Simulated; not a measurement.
## CH3BFI: molecular dynamics (part 1 of 2)

- system: CH3BFI, SMILES FCBI
- method: RKS PBE/def2-SVP

The geometry comes from this level: PBE0-D4/def2-TZVP. Figures and captions count atoms from 1; the log counts them from 0 in places.

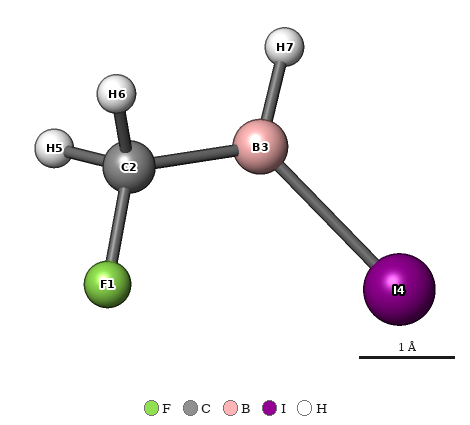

*The input geometry (ball-and-stick view, seen at an oblique angle; atoms are numbered from 1 in the order of the input).*

## Input file
```yaml
crystal:
  periodic: [false, false, false]
  atoms:
    - {symbol: F, position_ang: [-0.289341, -1.631555, -0.564515]}
    - {symbol: C, position_ang: [-0.150924, -0.264312, -0.673553]}
    - {symbol: B, position_ang: [0.192903, 0.504957, 0.630657]}
    - {symbol: I, position_ang: [0.439388, -0.464991, 2.475994]}
    - {symbol: H, position_ang: [0.626815, -0.050063, -1.422922]}
    - {symbol: H, position_ang: [-1.082325, 0.149504, -1.090164]}
    - {symbol: H, position_ang: [0.324786, 1.688359, 0.598802]}
basis:
  gaussian: {orbitals: def2-SVP}
hamiltonian: {xc: {name: PBE}}
md: {timestep: 1 fs, n_steps: 30, ensemble: nvt_nose_hoover, temperature: 700, initial_velocities: maxwell_boltzmann, seed: 910}
```

Launched with:
```bash
dft run in.yaml --threads 2 --pin off --events-out ev --progress --plain --max-ram 4352MiB
```

## What the program printed
```
Functional definition: PBE
  name "PBE"
  cite "Perdew, Burke & Ernzerhof, Phys. Rev. Lett. 77, 3865 (1996) doi:10.1103/PhysRevLett.77.3865"
  parent pbe
  parameter kappa = 0.804
  parameter beta = 0.06672455060314922
  exchange = pbe_x(kappa = kappa, mu = beta*pi^2/3)
  correlation = pbe_c(beta = beta)
950 factors; their error is unknown
mean field evaluation 1: about -12565.0280 eV, gradient 4.5e1 eV
mean field evaluation 2: about -12556.0957 eV, gradient 6.8e1 eV
mean field evaluation 4: about -12570.8935 eV, gradient 6.2e0 eV
mean field evaluation 8: about -12570.9591 eV, gradient 5.7e-2 eV
mean field evaluation 16: about -12570.9292 eV, gradient 1.6e-5 eV
mean field -12570.92916412 eV, -461.9731258996 hartree, gradient 1.6e-5 eV, S^2 0.000000; 0 other end points of the search recorded, 0 dependent functions left out
the calculation of the forces begins
reference -12570.92919207 eV, -461.9731269268 hartree; 24, 24 occupied and 59, 59 virtual orbitals, 950 factors
md step     0: t =     0.00 fs  T =   700.0 K  F+E_penalty+E_count = -12570.92916412 eV  E_kin = 0.452410 eV  conserved = -12570.47675412 eV  (26 SCF iters)
these checks for a lower state are left out or cut short: starts, cluster_reference, orbital_swaps, neighbouring_geometries, increment
950 factors; their error is unknown
mean field -12570.89059207 eV, -461.9717084028 hartree, gradient 1.2e-5 eV, S^2 0.000000; 0 other end points of the search recorded, 0 dependent functions left out
the calculation of the forces begins
reference -12570.89062006 eV, -461.9717094316 hartree; 24, 24 occupied and 59, 59 virtual orbitals, 950 factors
md step     1: t =     1.00 fs  T =   644.8 K  F+E_penalty+E_count = -12570.89059207 eV  E_kin = 0.416720 eV  conserved = -12570.47387330 eV  (28 SCF iters)
[... from here on the SCF iterations and repeated set-up lines of each step are left out, up to the last step ...]
md step     2: t =     2.00 fs  T =   544.3 K  F+E_penalty+E_count = -12570.82215586 eV  E_kin = 0.351813 eV  conserved = -12570.47035056 eV  (28 SCF iters)
md step     3: t =     3.00 fs  T =   468.7 K  F+E_penalty+E_count = -12570.77397166 eV  E_kin = 0.302891 eV  conserved = -12570.47110907 eV  (28 SCF iters)
md step     4: t =     4.00 fs  T =   412.7 K  F+E_penalty+E_count = -12570.73937354 eV  E_kin = 0.266710 eV  conserved = -12570.47272790 eV  (29 SCF iters)
md step     5: t =     5.00 fs  T =   345.0 K  F+E_penalty+E_count = -12570.69513096 eV  E_kin = 0.222985 eV  conserved = -12570.47226126 eV  (29 SCF iters)
md step     6: t =     6.00 fs  T =   268.2 K  F+E_penalty+E_count = -12570.64448330 eV  E_kin = 0.173349 eV  conserved = -12570.47131132 eV  (30 SCF iters)
md step     7: t =     7.00 fs  T =   201.9 K  F+E_penalty+E_count = -12570.60101015 eV  E_kin = 0.130471 eV  conserved = -12570.47078150 eV  (28 SCF iters)
md step     8: t =     8.00 fs  T =   165.0 K  F+E_penalty+E_count = -12570.57598608 eV  E_kin = 0.106633 eV  conserved = -12570.46966381 eV  (29 SCF iters)
md step     9: t =     9.00 fs  T =   184.4 K  F+E_penalty+E_count = -12570.58776502 eV  E_kin = 0.119200 eV  conserved = -12570.46895817 eV  (29 SCF iters)
md step    10: t =    10.00 fs  T =   267.4 K  F+E_penalty+E_count = -12570.64400786 eV  E_kin = 0.172852 eV  conserved = -12570.47167770 eV  (28 SCF iters)
md step    11: t =    11.00 fs  T =   356.9 K  F+E_penalty+E_count = -12570.70516514 eV  E_kin = 0.230642 eV  conserved = -12570.47524753 eV  (28 SCF iters)
md step    12: t =    12.00 fs  T =   386.3 K  F+E_penalty+E_count = -12570.72279666 eV  E_kin = 0.249645 eV  conserved = -12570.47414063 eV  (29 SCF iters)
md step    13: t =    13.00 fs  T =   378.3 K  F+E_penalty+E_count = -12570.71337616 eV  E_kin = 0.244483 eV  conserved = -12570.47017652 eV  (29 SCF iters)
md step    14: t =    14.00 fs  T =   406.7 K  F+E_penalty+E_count = -12570.73147482 eV  E_kin = 0.262841 eV  conserved = -12570.47024276 eV  (29 SCF iters)
md step    15: t =    15.00 fs  T =   473.1 K  F+E_penalty+E_count = -12570.77735844 eV  E_kin = 0.305745 eV  conserved = -12570.47361213 eV  (29 SCF iters)
md step    16: t =    16.00 fs  T =   512.2 K  F+E_penalty+E_count = -12570.80343141 eV  E_kin = 0.331049 eV  conserved = -12570.47483963 eV  (29 SCF iters)
md step    17: t =    17.00 fs  T =   490.1 K  F+E_penalty+E_count = -12570.78756860 eV  E_kin = 0.316728 eV  conserved = -12570.47378147 eV  (29 SCF iters)
md step    18: t =    18.00 fs  T =   424.3 K  F+E_penalty+E_count = -12570.74311632 eV  E_kin = 0.274244 eV  conserved = -12570.47227404 eV  (27 SCF iters)
md step    19: t =    19.00 fs  T =   354.7 K  F+E_penalty+E_count = -12570.69566228 eV  E_kin = 0.229247 eV  conserved = -12570.47022949 eV  (29 SCF iters)
md step    20: t =    20.00 fs  T =   332.3 K  F+E_penalty+E_count = -12570.67909576 eV  E_kin = 0.214783 eV  conserved = -12570.46851287 eV  (30 SCF iters)
md step    21: t =    21.00 fs  T =   387.5 K  F+E_penalty+E_count = -12570.71664041 eV  E_kin = 0.250452 eV  conserved = -12570.47081883 eV  (29 SCF iters)
md step    22: t =    22.00 fs  T =   467.0 K  F+E_penalty+E_count = -12570.77259360 eV  E_kin = 0.301831 eV  conserved = -12570.47592955 eV  (28 SCF iters)
md step    23: t =    23.00 fs  T =   471.4 K  F+E_penalty+E_count = -12570.77526866 eV  E_kin = 0.304665 eV  conserved = -12570.47638047 eV  (27 SCF iters)
md step    24: t =    24.00 fs  T =   393.9 K  F+E_penalty+E_count = -12570.71923625 eV  E_kin = 0.254550 eV  conserved = -12570.47104596 eV  (29 SCF iters)
md step    25: t =    25.00 fs  T =   335.6 K  F+E_penalty+E_count = -12570.67827901 eV  E_kin = 0.216886 eV  conserved = -12570.46826567 eV  (29 SCF iters)
md step    26: t =    26.00 fs  T =   355.6 K  F+E_penalty+E_count = -12570.69325620 eV  E_kin = 0.229808 eV  conserved = -12570.47083120 eV  (29 SCF iters)
md step    27: t =    27.00 fs  T =   408.9 K  F+E_penalty+E_count = -12570.72969731 eV  E_kin = 0.264255 eV  conserved = -12570.47341451 eV  (28 SCF iters)
md step    28: t =    28.00 fs  T =   434.2 K  F+E_penalty+E_count = -12570.74589991 eV  E_kin = 0.280602 eV  conserved = -12570.47394533 eV  (29 SCF iters)
md step    29: t =    29.00 fs  T =   410.6 K  F+E_penalty+E_count = -12570.72940019 eV  E_kin = 0.265379 eV  conserved = -12570.47336783 eV  (28 SCF iters)
these checks for a lower state are left out or cut short: starts, cluster_reference, orbital_swaps, neighbouring_geometries, increment
950 factors; their error is unknown
mean field -12570.68845790 eV, -461.9642801093 hartree, gradient 1.6e-5 eV, S^2 0.000000; 0 other end points of the search recorded, 0 dependent functions left out
the calculation of the forces begins
reference -12570.68848536 eV, -461.9642811183 hartree; 24, 24 occupied and 59, 59 virtual orbitals, 950 factors
950 factors; their error is unknown
mean field evaluation 256: about -12570.7193 eV, gradient 4.1e-2 eV
mean field -12570.68845790 eV, -461.9642801093 hartree, gradient 1.6e-5 eV, S^2 0.000000; 1 other end points of the search recorded, 0 dependent functions left out
the calculation of the forces begins
reference -12570.68848536 eV, -461.9642811183 hartree; 24, 24 occupied and 59, 59 virtual orbitals, 950 factors
md step    30: t =    30.00 fs  T =   350.5 K  F+E_penalty+E_count = -12570.68845790 eV  E_kin = 0.226502 eV  conserved = -12570.47195449 eV  (27 SCF iters)
```

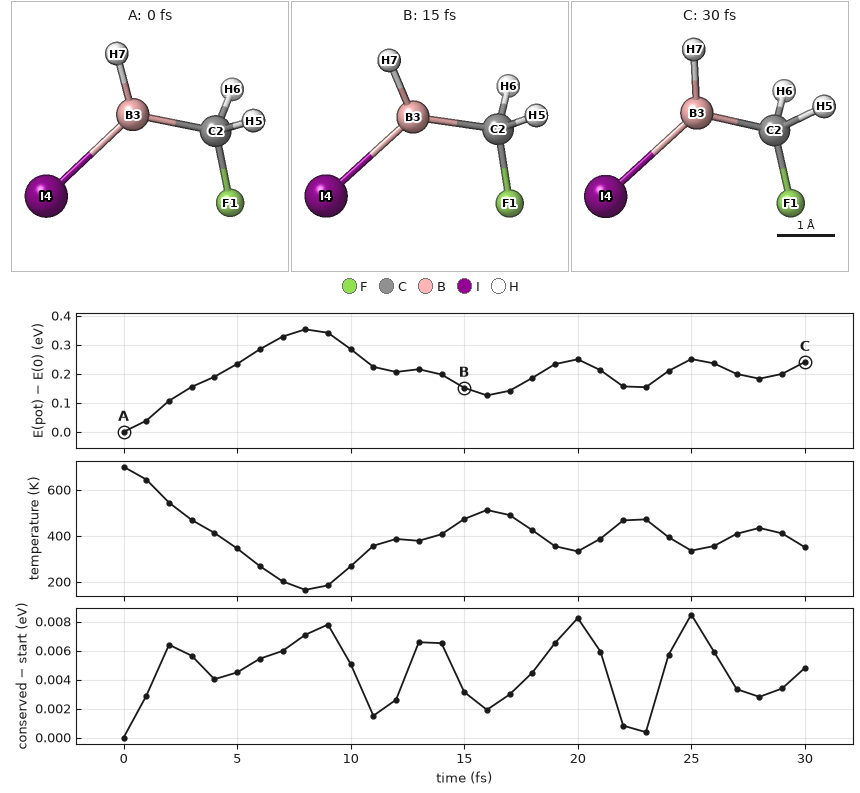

*Frames of the molecular dynamics (ball-and-stick, seen at a tilt) above the curves, on which the letters mark them.*

The trajectory kept here has 31 frames over 30 fs. The temperature starts at 700 K, ranges from 165 to 700 K and averages 413 K over the second half. The potential energy ends 0.241 eV above its first value. The conserved quantity stays within 0.0085 eV. After an unweighted best fit of the last frame on the first, the root-mean-square displacement is 0.17 Å.

```
Total energy: -12570.68848536 eV, -461.9642811183 hartree
Atom 0 at    -0.248767    -1.631594    -0.577887 Å, force    -0.059765    -0.200228     0.034143 eV/Å
Atom 1 at    -0.218533    -0.262294    -0.651453 Å, force     0.726582    -0.101901    -2.497596 eV/Å
Atom 2 at     0.280483     0.538027     0.545060 Å, force     0.342248     0.622743     0.668487 eV/Å
Atom 3 at     0.434119    -0.469192     2.486374 Å, force     0.051202     0.665903    -0.787733 eV/Å
Atom 4 at     0.339657     0.079154    -1.654433 Å, force    -0.419526    -0.586528     1.601092 eV/Å
Atom 5 at    -1.220740     0.122310    -0.935651 Å, force    -0.536463     0.197816     0.224740 eV/Å
Atom 6 at     0.515314     1.737244     0.275594 Å, force    -0.104278    -0.597805     0.756866 eV/Å
Dipole moment:    -0.068635     0.259984    -0.209819 e Å
```

## Trajectory as extended XYZ (Å, eV, eV/Å), 28 of the 31 frames kept, from step=0 to step=30
```
7
Properties=species:S:1:pos:R:3:forces:R:3 step=0 time_fs=0.0 energy=-12570.92916 temperature=700.0
F    -0.2893   -1.6316   -0.5645   -0.0322  -0.3595   0.0501
C    -0.1509   -0.2643   -0.6736    0.0184  -0.5015   0.3952
B     0.1929    0.5050    0.6307   -0.0374  -0.1762  -0.0872
I     0.4394   -0.4650    2.4760    0.0392  -0.1304   0.2797
H     0.6268   -0.0501   -1.4229    0.4100   0.2613  -0.4160
H    -1.0823    0.1495   -1.0902   -0.4659   0.3636  -0.2454
H     0.3248    1.6884    0.5988    0.0679   0.5428   0.0236
7
Properties=species:S:1:pos:R:3:forces:R:3 step=1 time_fs=1.0 energy=-12570.89059 temperature=644.8
F    -0.2877   -1.6320   -0.5636    0.0268  -0.2545   0.0352
C    -0.1500   -0.2621   -0.6722   -1.5230  -0.4819   0.4156
B     0.1952    0.4984    0.6244   -0.0097  -0.0276   0.3018
I     0.4392   -0.4646    2.4759    0.0320  -0.2250   0.2915
H     0.5877   -0.0401   -1.4181    1.1753   0.3835  -1.1071
H    -1.1066    0.1521   -1.1139    0.2617   0.0597   0.2322
H     0.3473    1.6783    0.6628    0.0369   0.5458  -0.1691
7
Properties=species:S:1:pos:R:3:forces:R:3 step=2 time_fs=2.0 energy=-12570.82216 temperature=544.3
F    -0.2861   -1.6326   -0.5627    0.0780  -0.1314   0.0088
C    -0.1503   -0.2602   -0.6704   -2.4442  -0.4666   0.1589
B     0.1974    0.4918    0.6184    0.0655   0.3376   0.6993
I     0.4390   -0.4642    2.4758    0.0255  -0.3261   0.3115
H     0.5599   -0.0264   -1.4238    1.5126   0.4066  -1.4095
H    -1.1284    0.1553   -1.1354    0.7897  -0.1609   0.6114
H     0.3702    1.6735    0.7252   -0.0271   0.3408  -0.3805
7
Properties=species:S:1:pos:R:3:forces:R:3 step=3 time_fs=3.0 energy=-12570.77397 temperature=468.7
F    -0.2844   -1.6333   -0.5617    0.1148  -0.0089  -0.0240
C    -0.1526   -0.2588   -0.6686   -2.5130  -0.3691  -0.5578
B     0.1997    0.4855    0.6131    0.1840   0.8083   1.0914
I     0.4388   -0.4639    2.4758    0.0202  -0.4290   0.3387
H     0.5465   -0.0089   -1.4430    1.2545   0.2524  -1.0768
H    -1.1427    0.1570   -1.1511    1.0557  -0.2817   0.8454
H     0.3928    1.6720    0.7840   -0.1163   0.0280  -0.6169
7
Properties=species:S:1:pos:R:3:forces:R:3 step=4 time_fs=4.0 energy=-12570.73937 temperature=412.7
F    -0.2826   -1.6339   -0.5608    0.1359   0.0986  -0.0598
C    -0.1569   -0.2576   -0.6672   -1.9764  -0.2070  -1.4969
B     0.2022    0.4799    0.6087    0.3205   1.2449   1.4341
I     0.4386   -0.4635    2.4758    0.0160  -0.5285   0.3707
H     0.5451    0.0111   -1.4725    0.6448  -0.0273  -0.3184
H    -1.1468    0.1560   -1.1587    1.0702  -0.3114   0.9281
H     0.4143    1.6707    0.8369   -0.2109  -0.2692  -0.8578
7
Properties=species:S:1:pos:R:3:forces:R:3 step=6 time_fs=6.0 energy=-12570.64448 temperature=268.2
F    -0.2789   -1.6350   -0.5590    0.1360   0.2447  -0.1359
C    -0.1696   -0.2556   -0.6686   -0.2846  -0.0586  -2.4957
B     0.2081    0.4723    0.6040    0.5167   1.6427   1.7652
I     0.4382   -0.4630    2.4758    0.0093  -0.6995   0.4410
H     0.5551    0.0475   -1.5333   -0.3809  -0.5231   1.0208
H    -1.1266    0.1455   -1.1478    0.3418  -0.0933   0.6272
H     0.4504    1.6586    0.9159   -0.3383  -0.5130  -1.2224
7
Properties=species:S:1:pos:R:3:forces:R:3 step=7 time_fs=7.0 energy=-12570.60101 temperature=201.9
F    -0.2769   -1.6354   -0.5582    0.1180   0.2823  -0.1750
C    -0.1766   -0.2547   -0.6722    0.6909  -0.1612  -2.2689
B     0.2117    0.4707    0.6039    0.5235   1.5342   1.6956
I     0.4380   -0.4628    2.4759    0.0067  -0.7642   0.4769
H     0.5567    0.0592   -1.5517   -0.5978  -0.6441   1.3072
H    -1.1092    0.1382   -1.1323   -0.3956   0.1601   0.2610
H     0.4639    1.6454    0.9387   -0.3457  -0.4070  -1.2968
7
Properties=species:S:1:pos:R:3:forces:R:3 step=8 time_fs=8.0 energy=-12570.57599 temperature=165.0
F    -0.2749   -1.6357   -0.5576    0.0907   0.2998  -0.2137
C    -0.1831   -0.2540   -0.6776    1.6068  -0.3335  -1.6836
B     0.2158    0.4704    0.6054    0.4515   1.2257   1.4729
I     0.4378   -0.4627    2.4760    0.0048  -0.8109   0.5115
H     0.5525    0.0648   -1.5576   -0.6370  -0.6796   1.3373
H    -1.0956    0.1324   -1.1143   -1.2093   0.4475  -0.1410
H     0.4741    1.6283    0.9490   -0.3075  -0.1490  -1.2834
```

Run time: the run behind this (7 atoms in its input) took 31 s of wall time on 2 threads of Arm Neoverse V2. The host was shared, so the time is rough. The program was a development build.
